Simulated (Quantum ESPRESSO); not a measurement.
# E(M) of EuSe

How stiff is the total moment of EuSe, and does E(M) have further minima?

Calculated with Quantum ESPRESSO 7.5; PBE; plane waves with SSSP 1.3 efficiency PBE potentials, no spin-orbit coupling.

### 1. The structure

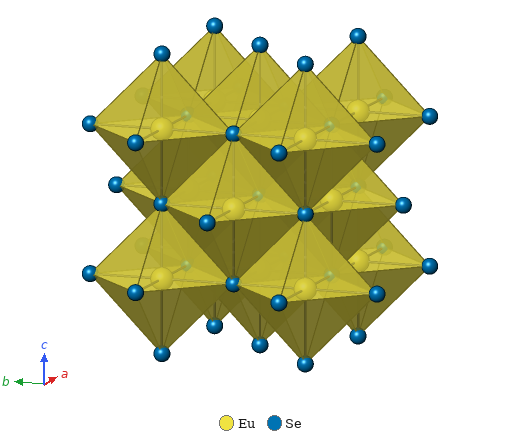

The starting structure, seen from a free direction (europium yellow, selenium blue). This picture shows the conventional cell, with its axes. Some periodic images of atoms are drawn too.

Coordinates:

```cif
data_structure
_symmetry_space_group_name_H-M 'P 1'
_symmetry_Int_Tables_number 1
_cell_length_a 4.3777
_cell_length_b 4.3777
_cell_length_c 4.3777
_cell_angle_alpha 60.000
_cell_angle_beta 60.000
_cell_angle_gamma 60.000
_cell_volume 59.32
loop_
_atom_site_label
_atom_site_type_symbol
_atom_site_fract_x
_atom_site_fract_y
_atom_site_fract_z
_atom_site_occupancy
Eu1 Eu 0.00000 0.00000 0.00000 1
Se2 Se 0.50000 0.50000 0.50000 1
```

The cell comes from the Crystallography Open Database.

### 2. The free run

pw.in

```
&CONTROL
  calculation = 'scf'
  prefix = 'pwscf'
  outdir = './tmp'
  pseudo_dir = './pseudo'
  disk_io = 'nowf'
/
&SYSTEM
  ibrav = 0
  celldm(1) = 8
  nat = 2
  ntyp = 2
  ecutwfc = 45
  ecutrho = 360
  nbnd = 22
  occupations = 'smearing'
  smearing = 'fd'
  degauss = 0.00999582
  nspin = 2
  starting_magnetization(1) = 0.4118
  starting_magnetization(2) = 0
/
&ELECTRONS
  conv_thr = 4d-09
  electron_maxstep = 150
  mixing_beta = 0.3
/
ATOMIC_SPECIES
Eu    151.9640 Eu.paw.z_17.atompaw.wentzcovitch.v1.2.upf
Se     78.9710 Se_pbe_v1.uspp.F.UPF
CELL_PARAMETERS alat
   0.0000000000000    0.7312059023474    0.7312059023474
   0.7312059023474    0.0000000000000    0.7312059023474
   0.7312059023474    0.7312059023474    0.0000000000000
ATOMIC_POSITIONS crystal
Eu      0.0000000000    0.0000000000    0.0000000000
Se      0.5000000000    0.5000000000    0.5000000000
K_POINTS automatic
6 6 6 0 0 0
```

Launch:

```
$ OMP_NUM_THREADS=1 mpirun -n 2 pw.x -nk 2 -in pw.in > pw.out
```

The program printed:

```text
Program PWSCF v.7.5 starts

     file Eu.paw.z_17.atompaw.wentzcovitch.v1.2.upf: wavefunction(s)  6S 0P 5D 0D 4F 0F renormalized
     Message from routine setup:
     using ibrav=0 with symmetry is DISCOURAGED, use correct ibrav instead

     K-points division:     npool     =       2
     Subspace diagonalization in iterative solution of the eigenvalue problem:

     G-vector sticks info
     --------------------
     sticks:   dense  smooth     PW     G-vecs:    dense   smooth      PW
     Sum        1687     847    253                45911    16361    2733

     Using Slab Decomposition

     bravais-lattice index     =            0
     lattice parameter (alat)  =       8.0000  a.u.
     unit-cell volume          =     400.3308 (a.u.)^3
     number of atoms/cell      =            2
     number of atomic types    =            2
     number of electrons       =        23.00
     number of Kohn-Sham states=           22
     kinetic-energy cutoff     =      45.0000  Ry
     charge density cutoff     =     360.0000  Ry
     scf convergence threshold =      4.0E-09
     mixing beta               =       0.3000
     number of iterations used =            8  plain     mixing
     Exchange-correlation= SLA  PW   PBE  PBE
                           (   1   4   3   4   0   0   0)

     celldm(1)=   8.000000  celldm(2)=   0.000000  celldm(3)=   0.000000
     celldm(4)=   0.000000  celldm(5)=   0.000000  celldm(6)=   0.000000

     crystal axes: (cart. coord. in units of alat)
               a(1) = (   0.000000   0.731206   0.731206 )
               a(2) = (   0.731206   0.000000   0.731206 )
               a(3) = (   0.731206   0.731206   0.000000 )

     reciprocal axes: (cart. coord. in units 2 pi/alat)
               b(1) = ( -0.683802  0.683802  0.683802 )
               b(2) = (  0.683802 -0.683802  0.683802 )
               b(3) = (  0.683802  0.683802 -0.683802 )

     PseudoPot. # 1 for Eu read from file:
     Eu.paw.z_17.atompaw.wentzcovitch.v1.2.upf
     Pseudo is Projector augmented-wave + core cor, Zval = 17.0
     Generated using ATOMPAW code
     Shape of augmentation charge: BESSEL
     Using radial grid of 1109 points,  8 beta functions with:
                l(1) =   0
                l(2) =   0
                l(3) =   1
                l(4) =   1
                l(5) =   2
                l(6) =   2
                l(7) =   3
                l(8) =   3
     Q(r) pseudized with 0 coefficients

     PseudoPot. # 2 for Se read from file:
     Se_pbe_v1.uspp.F.UPF
     Pseudo is Ultrasoft + core correction, Zval =  6.0
     Generated by new atomic code, or converted to UPF format
     Using radial grid of  877 points,  6 beta functions with:
                l(1) =   0
                l(2) =   0
                l(3) =   1
                l(4) =   1
                l(5) =   2
                l(6) =   2
     Q(r) pseudized with  8 coefficients,  rinner =    1.300   1.300   1.300
                                                       1.300   1.300

     atomic species   valence    mass     pseudopotential
     Eu               17.00   151.96400     Eu( 1.00)
     Se                6.00    78.97100     Se( 1.00)

     Starting magnetic structure
     atomic species   magnetization
     Eu              0.412
     Se              0.000

     48 Sym. Ops., with inversion, found

   Cartesian axes

     site n.     atom                  positions (alat units)
         1        Eu     tau(   1) = (   0.0000000   0.0000000   0.0000000  )
         2        Se     tau(   2) = (   0.7312059   0.7312059   0.7312059  )

     number of k points=    16  Fermi-Dirac smearing, width (Ry)=  0.0100
                       cart. coord. in units 2pi/alat
        k(    1) = (   0.0000000   0.0000000   0.0000000), wk =   0.0046296
        k(    2) = (   0.1139670   0.1139670  -0.1139670), wk =   0.0370370
        k(    3) = (   0.2279340   0.2279340  -0.2279340), wk =   0.0370370
        k(    4) = (  -0.3419010  -0.3419010   0.3419010), wk =   0.0185185
        k(    5) = (   0.2279340   0.0000000  -0.0000000), wk =   0.0277778
        [... 11 further k-points ...]

     Dense  grid:    45911 G-vectors     FFT dimensions: (  50,  50,  50)

     Smooth grid:    16361 G-vectors     FFT dimensions: (  36,  36,  36)

     Generating pointlists ...
     new r_m :   0.3016 (alat units)  2.4130 (a.u.) for type    1
     new r_m :   0.3016 (alat units)  2.4130 (a.u.) for type    2

     Initial potential from superposition of free atoms

     starting charge      22.9952, renormalised to      23.0000
     Starting wfcs are   36 randomized atomic wfcs
     Checking if some PAW data can be deallocated...

     Self-consistent Calculation

     iteration #  1     ecut=    45.00 Ry     beta= 0.30
     Davidson diagonalization with overlap
     ethr =  1.00E-02,  avg # of iterations =  6.2

     total energy              =    -686.23482967 Ry
     estimated scf accuracy    <       0.57141417 Ry

     total magnetization       =     6.99 Bohr mag/cell
     absolute magnetization    =     7.21 Bohr mag/cell

     iteration #  2     ecut=    45.00 Ry     beta= 0.30
     Davidson diagonalization with overlap
     ethr =  2.48E-03,  avg # of iterations =  2.2

     total energy              =    -686.37114426 Ry
     estimated scf accuracy    <       0.10000180 Ry

     total magnetization       =     6.93 Bohr mag/cell
     absolute magnetization    =     7.10 Bohr mag/cell

     iteration #  3     ecut=    45.00 Ry     beta= 0.30
     Davidson diagonalization with overlap
     ethr =  4.35E-04,  avg # of iterations =  2.6

     total energy              =    -686.42845686 Ry
     estimated scf accuracy    <       0.07417042 Ry

     total magnetization       =     7.00 Bohr mag/cell
     absolute magnetization    =     7.23 Bohr mag/cell

     [... further iterations left out ...]

     iteration # 15     ecut=    45.00 Ry     beta= 0.30
     Davidson diagonalization with overlap
     ethr =  2.62E-09,  avg # of iterations =  1.0

     total energy              =    -686.44392236 Ry
     estimated scf accuracy    <       0.00000223 Ry

     total magnetization       =     6.94 Bohr mag/cell
     absolute magnetization    =     7.07 Bohr mag/cell

     iteration # 16     ecut=    45.00 Ry     beta= 0.30
     Davidson diagonalization with overlap
     ethr =  2.62E-09,  avg # of iterations =  2.1

     total energy              =    -686.44392258 Ry
     estimated scf accuracy    <       0.00000003 Ry

     total magnetization       =     6.94 Bohr mag/cell
     absolute magnetization    =     7.07 Bohr mag/cell

     iteration # 17     ecut=    45.00 Ry     beta= 0.30
     Davidson diagonalization with overlap
     ethr =  1.16E-10,  avg # of iterations =  5.7

     total energy              =    -686.44392261 Ry
     estimated scf accuracy    <       0.00000003 Ry

     total magnetization       =     6.94 Bohr mag/cell
     absolute magnetization    =     7.07 Bohr mag/cell

     iteration # 18     ecut=    45.00 Ry     beta= 0.30
     Davidson diagonalization with overlap
     ethr =  1.16E-10,  avg # of iterations =  1.1

     Magnetic moment per site  (integrated on atomic sphere of radius R)
     atom   1 (R=0.302)  charge= 14.7794  magn=  6.7458
     atom   2 (R=0.302)  charge=  5.2355  magn= -0.0605

     End of self-consistent calculation

     [... lines left out ...]
     the Fermi energy is     9.8976 ev

!    total energy              =    -686.44392262 Ry
     estimated scf accuracy    <          4.7E-10 Ry
     smearing contrib. (-TS)   =      -0.00720086 Ry
     internal energy E=F+TS    =    -686.43672176 Ry

     The total energy is F=E-TS. E is the sum of the following terms:
     one-electron contribution =     -94.60672204 Ry
     hartree contribution      =      62.45694641 Ry
     xc contribution           =     -51.07421597 Ry
     ewald contribution        =    -146.36657721 Ry
     one-center paw contrib.   =    -456.84615296 Ry

     total magnetization       =     6.94 Bohr mag/cell
     absolute magnetization    =     7.07 Bohr mag/cell

     convergence has been achieved in  18 iterations

=------------------------------------------------------------------------------=
   JOB DONE.
=------------------------------------------------------------------------------=
```

Elapsed: 64 s, on 2 MPI ranks of Arm Neoverse V2, shared host; peak memory 0.58 GiB.

Spin moment in the atom's sphere by atom:

| atom | spin moment in the atom's sphere (μB) |
| --- | --- |
| Eu1 | 6.75 |
| Se2 | -0.06 |

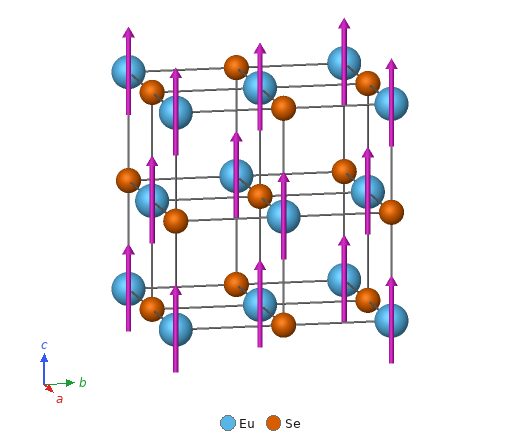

Spin moment in the atom's sphere as arrows, the longest 6.75 μB. Up and down stand for the sign. Arrows give size and sign along the axis of quantisation, drawn up and down the page. Some periodic images of atoms are drawn too.

Numbers from this step:

- smearing term TS: 0.09797 eV
- magnetization: 6.941 μB
- absolute magnetization: 7.069 μB
- final state: ferromagnetic

### 3. Moment fixed at 0 μB

The two spin channels are filled to separate Fermi energies, so that the total moment meets the target. Half of the up one less the down one is the slope dE/dM.

pw.in: that of step 2 with these lines changed.

```diff
@@ -14,3 +14,3 @@
   ecutrho = 360
-  nbnd = 22
+  nbnd = 23
   occupations = 'smearing'
@@ -19,4 +19,5 @@
   nspin = 2
-  starting_magnetization(1) = 0.4118
+  starting_magnetization(1) = 0.0206
   starting_magnetization(2) = 0
+  tot_magnetization = 0
 /
```

The program printed:

```text
     [... lines left out ...]
Program PWSCF v.7.5 starts
     [... lines left out ...]
     number of atoms/cell      =            2
     [... lines left out ...]
     number of electrons       =        23.00 (up:  11.50, down:  11.50)
     number of Kohn-Sham states=           23
     kinetic-energy cutoff     =      45.0000  Ry
     charge density cutoff     =     360.0000  Ry
     scf convergence threshold =      4.0E-09
     [... lines left out ...]
     48 Sym. Ops., with inversion, found
     [... lines left out ...]
     number of k points=    16  Fermi-Dirac smearing, width (Ry)=  0.0100
     [... lines left out ...]
     iteration # 19     ecut=    45.00 Ry     beta= 0.30
     [... lines left out ...]
     Magnetic moment per site  (integrated on atomic sphere of radius R)
     atom   1 (R=0.302)  charge= 14.7191  magn=  0.0000
     atom   2 (R=0.302)  charge=  5.2114  magn=  0.0000
     [... lines left out ...]
     the spin up/dw Fermi energies are     9.8727    9.8727 ev
!    total energy              =    -685.96524882 Ry
     estimated scf accuracy    <          2.1E-10 Ry
     smearing contrib. (-TS)   =      -0.09229368 Ry
     [... lines left out ...]
     total magnetization       =    -0.00 Bohr mag/cell
     absolute magnetization    =     0.00 Bohr mag/cell
     convergence has been achieved in  19 iterations
```

Wall time 69 s (2 MPI ranks); peak memory 0.58 GiB.

Read from the output:

```yaml
magnetization: 0 μB
absolute_magnetization: 0 μB
half_the_difference_of_the_two_fermi_energies: 0 meV
largest_moment: 0 μB
```

### 4. Moment fixed at 1.171 μB

pw.in: that of step 3 with these lines changed.

```diff
@@ -19,5 +19,5 @@
   nspin = 2
-  starting_magnetization(1) = 0.0206
+  starting_magnetization(1) = 0.0689
   starting_magnetization(2) = 0
-  tot_magnetization = 0
+  tot_magnetization = 1.171
 /
```

The program printed:

```text
     [... lines left out ...]
Program PWSCF v.7.5 starts
     [... lines left out ...]
     number of atoms/cell      =            2
     [... lines left out ...]
     number of electrons       =        23.00 (up:  12.09, down:  10.91)
     number of Kohn-Sham states=           23
     kinetic-energy cutoff     =      45.0000  Ry
     charge density cutoff     =     360.0000  Ry
     scf convergence threshold =      4.0E-09
     [... lines left out ...]
     48 Sym. Ops., with inversion, found
     [... lines left out ...]
     number of k points=    16  Fermi-Dirac smearing, width (Ry)=  0.0100
     [... lines left out ...]
     iteration # 25     ecut=    45.00 Ry     beta= 0.30
     [... lines left out ...]
     Magnetic moment per site  (integrated on atomic sphere of radius R)
     atom   1 (R=0.302)  charge= 14.7113  magn=  1.3649
     atom   2 (R=0.302)  charge=  5.2109  magn= -0.0209
     [... lines left out ...]
     the spin up/dw Fermi energies are     9.3528   10.2305 ev
!    total energy              =    -685.98429864 Ry
     estimated scf accuracy    <          2.5E-09 Ry
     smearing contrib. (-TS)   =      -0.08919449 Ry
     [... lines left out ...]
     total magnetization       =     1.17 Bohr mag/cell
     absolute magnetization    =     1.59 Bohr mag/cell
     convergence has been achieved in  25 iterations
```

The job ended after 90 s (2 MPI ranks; peak memory 0.58 GiB; 3 min of CPU time).

Spin moment in the atom's sphere by atom:

| atom | spin moment in the atom's sphere (μB) |
| --- | --- |
| Eu1 | 1.36 |
| Se2 | -0.02 |

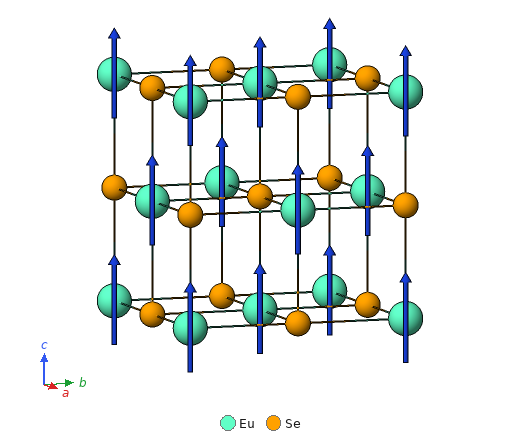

Spin moment in the atom's sphere as arrows, the longest 1.36 μB. Up and down stand for the sign. Arrows give size and sign along the axis of quantisation, drawn up and down the page. Some periodic images of atoms are drawn too.

This step gave:

```yaml
magnetization: 1.171 μB
absolute_magnetization: 1.593 μB
half_the_difference_of_the_two_fermi_energies: -438.9 meV
```

### 5. Moment fixed at 2.343 μB

pw.in: that of step 4 with these lines changed.

```diff
@@ -14,3 +14,3 @@
   ecutrho = 360
-  nbnd = 23
+  nbnd = 24
   occupations = 'smearing'
@@ -19,5 +19,5 @@
   nspin = 2
-  starting_magnetization(1) = 0.0689
+  starting_magnetization(1) = 0.1378
   starting_magnetization(2) = 0
-  tot_magnetization = 1.171
+  tot_magnetization = 2.343
 /
```

The program printed:

```text
     [... lines left out ...]
Program PWSCF v.7.5 starts
     [... lines left out ...]
     number of atoms/cell      =            2
     [... lines left out ...]
     number of electrons       =        23.00 (up:  12.67, down:  10.33)
     number of Kohn-Sham states=           24
     kinetic-energy cutoff     =      45.0000  Ry
     charge density cutoff     =     360.0000  Ry
     scf convergence threshold =      4.0E-09
     [... lines left out ...]
     48 Sym. Ops., with inversion, found
     [... lines left out ...]
     number of k points=    16  Fermi-Dirac smearing, width (Ry)=  0.0100
     [... lines left out ...]
     iteration # 27     ecut=    45.00 Ry     beta= 0.30
     [... lines left out ...]
     Magnetic moment per site  (integrated on atomic sphere of radius R)
     atom   1 (R=0.302)  charge= 14.6955  magn=  2.6535
     atom   2 (R=0.302)  charge=  5.2075  magn= -0.0454
     [... lines left out ...]
     the spin up/dw Fermi energies are     8.8273   10.4505 ev
!    total energy              =    -686.04242232 Ry
     estimated scf accuracy    <          1.2E-09 Ry
     smearing contrib. (-TS)   =      -0.07504388 Ry
     [... lines left out ...]
     total magnetization       =     2.34 Bohr mag/cell
     absolute magnetization    =     3.00 Bohr mag/cell
     convergence has been achieved in  27 iterations
```

The job ended after 96 s (2 MPI ranks; peak memory 0.58 GiB).

Read from the output:

```yaml
magnetization: 2.343 μB
absolute_magnetization: 2.996 μB
half_the_difference_of_the_two_fermi_energies: -811.6 meV
largest_moment: 2.653 μB
```

(Continued in part 2 of 2.)

[Logs and program files are shortened in this print: banners, set-up blocks, solver, clock and traceback lines can be left out without a mark of their own.]

[Logs are printed without paths, hosts, clocks, repeated set-up lines and the standing remarks that a program may print on its own settings, such as how far it seeks lower states.]

[Hosts, paths, dates, database ids (printed as entryN), source tags and the programs' standing remarks are cut or masked in the printed files.]

[Where a cell is said to come from a database of computed structures, the database is the Materials Project.]
